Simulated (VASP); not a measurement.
# CaAs2Pd2: structure and properties in VASP, part 4 of 6

Aim: relax CaAs2Pd2 with rev-vdW-DF2, compute its properties on that cell and hold them against experiment. The start is a computed cell from the Materials Project.

VASP 6.6.1; rev-vdW-DF2; plane waves and PAW (Ca_sv, As, Pd).

So far. Step 4 (Band structure (rev-vdW-DF2)): There is no gap at this level. Step 5 (Density of states (rev-vdW-DF2)): The finer mesh and the other smearing move the Fermi level by +0.05 eV from the 7×7×7 run, a small shift, which tests the Fermi level alone. Of the states within 0.3 eV of the Fermi level, the largest shares in the PAW spheres are Pd d 39 %, As p 17 % and Pd p 6 %. The rest lies in smaller channels or between the spheres.

## 6. Vibrations at Γ (rev-vdW-DF2)

Zone-centre modes test whether the atoms sit at a minimum within this cell. IBRION = 6 takes the force constants from differences of forces between displaced cells, so the forces must be tight.

Contents of INCAR:

```
SYSTEM = CaAs2Pd2
PREC = Accurate
ENCUT = 400
EDIFF = 1E-08
NELM = 100
ISMEAR = 1
SIGMA = 0.2
LREAL = .FALSE.
ALGO = Normal
GGA = MK
AGGAC = 0
LUSE_VDW = .TRUE.
PARAM1 = 0.1234
PARAM2 = 0.711357
ZAB_VDW = -1.8867
LASPH = .TRUE.
NBANDS = 26
LORBIT = 11
LWAVE = .FALSE.
LCHARG = .FALSE.
KPAR = 4
IBRION = 6
NFREE = 2
POTIM = 0.015
ISIF = 2
NSW = 1
```

Contents of POSCAR:

```
CaAs2Pd2
1.0
   -2.1586138166      2.1586138166      5.1143084245
    2.1586138166     -2.1586138166      5.1143084245
    2.1586138166      2.1586138166     -5.1143084245
Ca As Pd
1 2 2
Direct
    0.0000000000      0.0000000000      0.0000000000
    0.3790456275      0.3790456275      0.0000000000
    0.6209543725      0.6209543725      0.0000000000
    0.7500000000      0.2500000000      0.5000000000
    0.2500000000      0.7500000000      0.5000000000
```

Contents of KPOINTS:

```
Automatic mesh
0
Gamma
10 10 10
0 0 0
```

Potentials, in the order of the species: Ca_sv, As and Pd (PBE family, release 64).

Command:

```sh
> mpirun -np 4 vasp_std
```

The program printed:

```text
[... set-up lines as in an earlier step ...]
 entering main loop
       N       E                     dE             d eps       ncg     rms          rms(c)
DAV:   1     0.240810562836E+03    0.24081E+03   -0.16549E+04  5304   0.118E+03
DAV:   2    -0.444551708653E+01   -0.24526E+03   -0.23921E+03  5804   0.298E+02
DAV:   3    -0.156759070695E+02   -0.11230E+02   -0.11055E+02  7766   0.588E+01
DAV:   4    -0.160410180771E+02   -0.36511E+00   -0.36412E+00  8362   0.912E+00
DAV:   5    -0.160451495086E+02   -0.41314E-02   -0.41293E-02  7520   0.941E-01    0.111E+01
DAV:   6    -0.157106362801E+02    0.33451E+00   -0.34699E+00  6792   0.134E+01    0.627E+00
DAV:   7    -0.155910972680E+02    0.11954E+00   -0.78008E-01  6734   0.686E+00    0.368E+00
DAV:   8    -0.155657052324E+02    0.25392E-01   -0.76567E-02  6906   0.189E+00    0.366E-01
DAV:   9    -0.155630230106E+02    0.26822E-02   -0.15296E-02  6742   0.842E-01    0.153E-01
DAV:  10    -0.155631547047E+02   -0.13169E-03   -0.15992E-03  7124   0.250E-01    0.766E-02
DAV:  11    -0.155632053275E+02   -0.50623E-04   -0.21252E-04  6944   0.841E-02    0.192E-02
DAV:  12    -0.155632024268E+02    0.29007E-05   -0.41257E-05  6726   0.458E-02    0.690E-03
DAV:  13    -0.155632022614E+02    0.16536E-06   -0.54921E-06  6782   0.175E-02    0.223E-03
DAV:  14    -0.155632024522E+02   -0.19080E-06   -0.57420E-07  7030   0.342E-03    0.103E-03
DAV:  15    -0.155632024531E+02   -0.88994E-09   -0.17389E-07  6662   0.287E-03    0.225E-04
DAV:  16    -0.155632024395E+02    0.13633E-07   -0.12775E-08  3990   0.786E-04    0.113E-04
DAV:  17    -0.155632024318E+02    0.76843E-08   -0.10465E-09  3488   0.228E-04
   1 F= -.15563202E+02 E0= -.15563864E+02  d E =0.198483E-02
 Found     6 degrees of freedom:
 Finite differences POTIM= 0.01500 DOF=   6
 bond charge predicted
       N       E                     dE             d eps       ncg     rms          rms(c)
DAV:   1    -0.155616006023E+02    0.16018E-02   -0.49912E-01  8892   0.451E+00    0.251E-01
DAV:   2    -0.155629888467E+02   -0.13882E-02   -0.21222E-02 10162   0.796E-01    0.109E-01
DAV:   3    -0.155629293087E+02    0.59538E-04   -0.33482E-04 12912   0.842E-02    0.468E-02
DAV:   4    -0.155629155933E+02    0.13715E-04   -0.35712E-05 12410   0.273E-02    0.553E-03
DAV:   5    -0.155629154677E+02    0.12565E-06   -0.21676E-06 11910   0.867E-03    0.205E-03
DAV:   6    -0.155629154526E+02    0.15066E-07   -0.22859E-07 12290   0.223E-03    0.572E-04
DAV:   7    -0.155629154567E+02   -0.40864E-08   -0.97232E-09  8494   0.686E-04
   2 F= -.15562915E+02 E0= -.15563578E+02  d E =0.198630E-02
[... from here on, the cycles between the ionic steps are left out ...]
   3 F= -.15562915E+02 E0= -.15563577E+02  d E =0.198618E-02
   4 F= -.15562880E+02 E0= -.15563542E+02  d E =0.198706E-02
   5 F= -.15562880E+02 E0= -.15563542E+02  d E =0.198706E-02
   6 F= -.15562502E+02 E0= -.15563165E+02  d E =0.198773E-02
   7 F= -.15562502E+02 E0= -.15563165E+02  d E =0.198772E-02
   8 F= -.15562162E+02 E0= -.15562889E+02  d E =0.218016E-02
   9 F= -.15562009E+02 E0= -.15562617E+02  d E =0.182582E-02
  10 F= -.15562623E+02 E0= -.15563287E+02  d E =0.199053E-02
  11 F= -.15562623E+02 E0= -.15563287E+02  d E =0.199053E-02
  12 F= -.15562827E+02 E0= -.15563488E+02  d E =0.198320E-02
 Finite differences progress:
  Degree of freedom:   6/  6
  Displacement:        1/  2
  Total:              11/ 12
 bond charge predicted
       N       E                     dE             d eps       ncg     rms          rms(c)
DAV:   1    -0.155583441118E+02    0.44832E-02   -0.41202E+00  8992   0.868E+00    0.171E-01
DAV:   2    -0.155630760626E+02   -0.47320E-02   -0.51745E-02  9660   0.129E+00    0.129E-01
DAV:   3    -0.155629951366E+02    0.80926E-04   -0.13358E-03 11940   0.202E-01    0.965E-02
DAV:   4    -0.155628329839E+02    0.16215E-03   -0.59988E-04  9740   0.140E-01    0.261E-02
DAV:   5    -0.155628354081E+02   -0.24242E-05   -0.87418E-05 12092   0.950E-02    0.206E-02
DAV:   6    -0.155628286542E+02    0.67539E-05   -0.13088E-05 10680   0.310E-02    0.108E-02
DAV:   7    -0.155628272921E+02    0.13621E-05   -0.81510E-06 10046   0.138E-02    0.184E-03
DAV:   8    -0.155628273234E+02   -0.31364E-07   -0.34972E-07 11878   0.478E-03    0.598E-04
DAV:   9    -0.155628273210E+02    0.24170E-08   -0.48260E-08 10408   0.149E-03
  13 F= -.15562827E+02 E0= -.15563488E+02  d E =0.198318E-02
 Finite differences progress:
  Degree of freedom:   6/  6
  Displacement:        2/  2
  Total:              12/ 12
```

Elapsed: 33 min, on 4 MPI ranks of AMD EPYC 7R43, shared host; peak memory 3.8 GiB.

From OUTCAR (step 6):

```text
   k-points           NKPTS =    102   k-points in BZ     NKDIM =    102   number of bands    NBANDS=     26

   NELECT =      40.0000    total number of electrons

 E-fermi :   6.8239

 k-point     1 :       0.0000    0.0000    0.0000
  band No.  band energies     occupation
    ...
     15       4.2327      2.00000
     16       4.6065      2.00000
     17       5.4724      2.00000
     18       5.4806      2.00000
     19       5.4944      2.00000
     20       7.2681     -0.00735
     21       7.2817     -0.00564
     22       7.6068     -0.00000
     23       8.3498     -0.00000
     24      10.1125     -0.00000
    ...

Total vdW correction in eV:      6.9336058

  Total        0.0983981     -0.0325514      0.0034483      0.0000000      0.0000000      0.0000000
  in kB        1.6538659     -0.5471204      0.0579589      0.0000000      0.0000000      0.0000000
  external PRESSURE =       0.3882348 kB  Pullay stress =       0.0000000 kB

 POSITION                                       TOTAL-FORCE (eV/Angst)
 -----------------------------------------------------------------------------------
      0.00000      0.00000      0.00000         0.000000     -0.000000     -0.014346
      0.00000      0.00000      3.87711        -0.000000      0.000000     -0.018563
      0.00000      0.00000      6.35150         0.000000     -0.000000     -0.033799
      0.00000      2.15861      2.54215        -0.000000     -0.000000      0.049937
      2.15861      0.00000      2.55715         0.000000     -0.000000      0.016771
 -----------------------------------------------------------------------------------
    total drift:                                0.000000      0.000000      0.000018

  FREE ENERGIE OF THE ION-ELECTRON SYSTEM (eV)
  ---------------------------------------------------
  free  energy   TOTEN  =       -15.5628273210 eV

  energy  without entropy=      -15.5648105026  energy(sigma->0) =      -15.56348838

Total vdW correction in eV:      6.9336049

 Eigenvectors and eigenvalues of the dynamical matrix
 ----------------------------------------------------

   1 f  =    7.201730 THz    45.249805 2PiTHz  240.223858 cm-1    29.783949 meV
             X         Y         Z           dx          dy          dz
      0.000000  0.000000  0.000000    -0.000000    0.000000   -0.000000
      0.000000  0.000000  3.877112    -0.000000   -0.000000    0.707107
      0.000000  0.000000  6.351504     0.000000   -0.000000   -0.707107
      0.000000  2.158614  2.557154    -0.000000    0.000000   -0.000000
      2.158614  0.000000  2.557154    -0.000000   -0.000000   -0.000000

   2 f  =    5.776908 THz    36.297385 2PiTHz  192.696919 cm-1    23.891362 meV
             X         Y         Z           dx          dy          dz
      0.000000  0.000000  0.000000     0.000000    0.000000    0.000000
      0.000000  0.000000  3.877112     0.017727    0.568893    0.000000
      0.000000  0.000000  6.351504    -0.017727   -0.568893   -0.000000
      0.000000  2.158614  2.557154     0.013068   -0.419376    0.000000
      2.158614  0.000000  2.557154    -0.013068    0.419376    0.000000

   3 f  =    5.776908 THz    36.297385 2PiTHz  192.696919 cm-1    23.891362 meV
             X         Y         Z           dx          dy          dz
      0.000000  0.000000  0.000000    -0.000000    0.000000    0.000000
      0.000000  0.000000  3.877112    -0.568893    0.017727   -0.000000
      0.000000  0.000000  6.351504     0.568893   -0.017727    0.000000
      0.000000  2.158614  2.557154    -0.419376   -0.013068    0.000000
      2.158614  0.000000  2.557154     0.419376    0.013068    0.000000

   4 f  =    5.451021 THz    34.249773 2PiTHz  181.826480 cm-1    22.543600 meV
             X         Y         Z           dx          dy          dz
      0.000000  0.000000  0.000000    -0.010342   -0.329339   -0.000000
      0.000000  0.000000  3.877112     0.017503    0.557395    0.000000
      0.000000  0.000000  6.351504     0.017503    0.557395   -0.000000
[...]
X         Y         Z           dx          dy          dz
      0.000000  0.000000  0.000000    -0.003036   -0.889998   -0.000000
      0.000000  0.000000  3.877112    -0.000183   -0.053695    0.000000
      0.000000  0.000000  6.351504    -0.000183   -0.053695   -0.000000
      0.000000  2.158614  2.557154     0.001084    0.317904    0.000000
      2.158614  0.000000  2.557154     0.001084    0.317904    0.000000

   9 f  =    3.944922 THz    24.786676 2PiTHz  131.588431 cm-1    16.314879 meV
             X         Y         Z           dx          dy          dz
      0.000000  0.000000  0.000000     0.889998   -0.003036    0.000000
      0.000000  0.000000  3.877112     0.053695   -0.000183   -0.000000
      0.000000  0.000000  6.351504     0.053695   -0.000183   -0.000000
      0.000000  2.158614  2.557154    -0.317904    0.001084   -0.000000
      2.158614  0.000000  2.557154    -0.317904    0.001084    0.000000

  10 f  =    2.253960 THz    14.162049 2PiTHz   75.184014 cm-1     9.321625 meV
             X         Y         Z           dx          dy          dz
      0.000000  0.000000  0.000000     0.000000   -0.000000   -0.000000
      0.000000  0.000000  3.877112     0.000000    0.000000    0.000000
      0.000000  0.000000  6.351504    -0.000000   -0.000000    0.000000
      0.000000  2.158614  2.557154    -0.000000    0.000000    0.707107
      2.158614  0.000000  2.557154     0.000000   -0.000000   -0.707107

  11 f  =    1.062210 THz     6.674060 2PiTHz   35.431500 cm-1     4.392944 meV
             X         Y         Z           dx          dy          dz
      0.000000  0.000000  0.000000     0.000000    0.000000    0.000000
      0.000000  0.000000  3.877112     0.411893   -0.079945    0.000000
      0.000000  0.000000  6.351504    -0.411893    0.079945    0.000000
      0.000000  2.158614  2.557154    -0.558742   -0.108448    0.000000
      2.158614  0.000000  2.557154     0.558742    0.108448    0.000000

  12 f  =    1.062210 THz     6.674060 2PiTHz   35.431500 cm-1     4.392944 meV
             X         Y         Z           dx          dy          dz
      0.000000  0.000000  0.000000     0.000000    0.000000    0.000000
      0.000000  0.000000  3.877112    -0.079945   -0.411893    0.000000
      0.000000  0.000000  6.351504     0.079945    0.411893    0.000000
      0.000000  2.158614  2.557154     0.108448   -0.558742    0.000000
      2.158614  0.000000  2.557154    -0.108448    0.558742    0.000000

  13 f/i=    0.001474 THz     0.009259 2PiTHz    0.049156 cm-1     0.006095 meV
             X         Y         Z           dx          dy          dz
      0.000000  0.000000  0.000000    -0.000000   -0.000000   -0.315181
      0.000000  0.000000  3.877112    -0.000000   -0.000000   -0.431442
      0.000000  0.000000  6.351504    -0.000000   -0.000000   -0.431442
      0.000000  2.158614  2.557154    -0.000000   -0.000000   -0.513992
      2.158614  0.000000  2.557154    -0.000000   -0.000000   -0.513992

  14 f/i=    0.001590 THz     0.009991 2PiTHz    0.053042 cm-1     0.006576 meV
             X         Y         Z           dx          dy          dz
      0.000000  0.000000  0.000000    -0.118169   -0.292163    0.000000
      0.000000  0.000000  3.877112    -0.161762   -0.399943    0.000000
      0.000000  0.000000  6.351504    -0.161762   -0.399943    0.000000
      0.000000  2.158614  2.557154    -0.192735   -0.476519    0.000000
      2.158614  0.000000  2.557154    -0.192735   -0.476519    0.000000

  15 f/i=    0.001590 THz     0.009991 2PiTHz    0.053042 cm-1     0.006576 meV
             X         Y         Z           dx          dy          dz
      0.000000  0.000000  0.000000     0.292163   -0.118169   -0.000000
      0.000000  0.000000  3.877112     0.399943   -0.161762   -0.000000
      0.000000  0.000000  6.351504     0.399943   -0.161762   -0.000000
      0.000000  2.158614  2.557154     0.476519   -0.192735   -0.000000
      2.158614  0.000000  2.557154     0.476519   -0.192735   -0.000000

 ELASTIC MODULI CONTR FROM IONIC RELAXATION (kBar)
 Direction    XX          YY          ZZ          XY          YZ          ZX
 --------------------------------------------------------------------------------
 XX        -490.7670     88.1590     83.9478      0.0000     -0.0000     -0.0000
 YY          88.1590   -490.7670     83.9478      0.0000      0.0000      0.0000
 ZZ          83.9478     83.9478    -35.0079      0.0000      0.0000     -0.0000
 XY           0.0000      0.0000      0.0000      0.0000      0.0000      0.0000
 YZ          -0.0000      0.0000      0.0000      0.0000   -184.3675      0.0000
 ZX          -0.0000      0.0000     -0.0000      0.0000      0.0000   -184.3675
 --------------------------------------------------------------------------------

[... 6 parts as in an earlier step ...]

[... 10 further parts left out ...]
```

CONTCAR:

```
CaAs2Pd2
   1.00000000000000
    -2.1586138166000000    2.1586138166000000    5.1143084244999999
     2.1586138166000000   -2.1586138166000000    5.1143084244999999
     2.1586138166000000    2.1586138166000000   -5.1143084244999999
  Ca              As              Pd
     1     2     2
Direct
     0.0000000000000000    0.0000000000000000    0.0000000000000000
     0.3790456274999983    0.3790456274999983    0.0000000000000000
     0.6209543725000017    0.6209543725000017    0.0000000000000000
     0.7485335260650157    0.2485335260650157    0.5000000000000000
     0.2500000000000000    0.7500000000000000    0.5000000000000000
```

The last energy, forces, stress and levels in OUTCAR belong to the last displaced cell, not to the cell of POSCAR.

Numbers from this step:

- bands: 26
- irreducible k-points: 102
- pressure of the cell: 0.03544 GPa
- largest force of the cell: 0.007162 eV/Å

The modes at Γ (shares of kinetic energy by element, %):

```
mode  frequency (cm⁻¹)  symmetry  Ca %  As %  Pd %
   1              -0.1  acoustic    10    37    53
   2              -0.1  acoustic    10    37    53
   3               0.0  acoustic    10    37    53
   4              35.4        Eg     0    35    65
   5              35.4        Eg     0    35    65
   6              75.2        Bg     0     0   100
   7             131.6        Eu    79     1    20
   8             131.6        Eu    79     1    20
   9             145.1       A2u    75    25     0
  10             155.3       A2u    15    38    47
  11             181.8        Eu    11    62    27
  12             181.8        Eu    11    62    27
  13             192.7        Eg     0    65    35
  14             192.7        Eg     0    65    35
  15             240.2       A1g     0   100     0
```

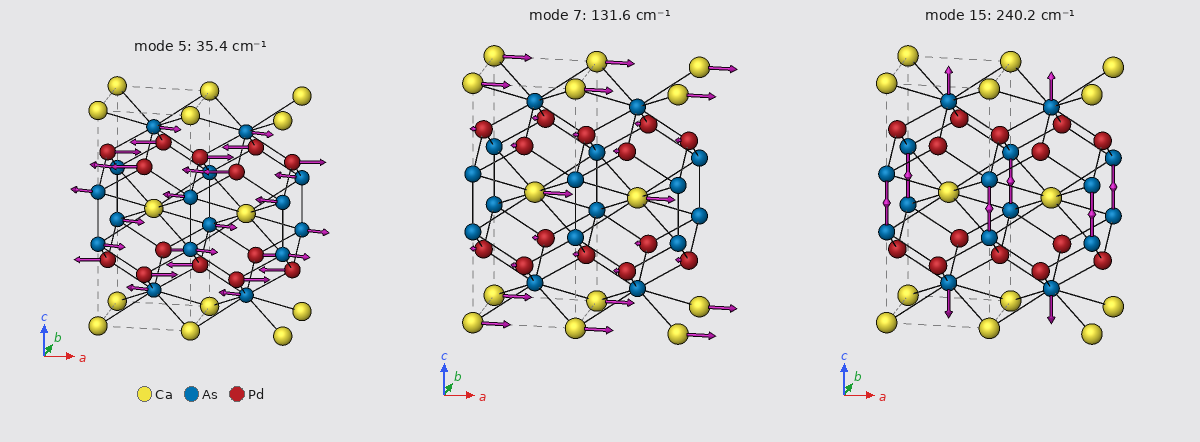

Displacement patterns of modes 5, 7 and 15 at Γ; arrows are exaggerated. 2×1×1 conventional cells are drawn. Some periodic images of atoms are drawn too.

The three acoustic modes lie within 0.1 cm⁻¹ of zero, and all others are real. By the characters of their eigenvectors the optical modes sort into (cm⁻¹) Raman active: Eg 35, Bg 75, Eg 193, A1g 240; infrared active: Eu 132, A2u 145, A2u 155, Eu 182. B labels carry no number here, since it depends on the setting of the axes. With a centre of inversion no mode is active in both.

(Continued in part 5 of 6.)

[Lines on the potential files, build, host, timing and source positions are cut from VASP's logs without a mark.]

[Logs are printed without paths, hosts, clocks, repeated set-up lines and the standing remarks that a program may print on its own settings, such as how far it seeks lower states.]

[Hosts, paths, dates, database ids (printed as entryN), source tags and the programs' standing remarks are cut or masked in the printed files.]

[A measured line is paired with the nearest computed mode of its activity, which favours agreement.]

[In band tables of VASP the shares of atoms and orbitals are scaled to a sum of 1 inside the atoms' spheres.]
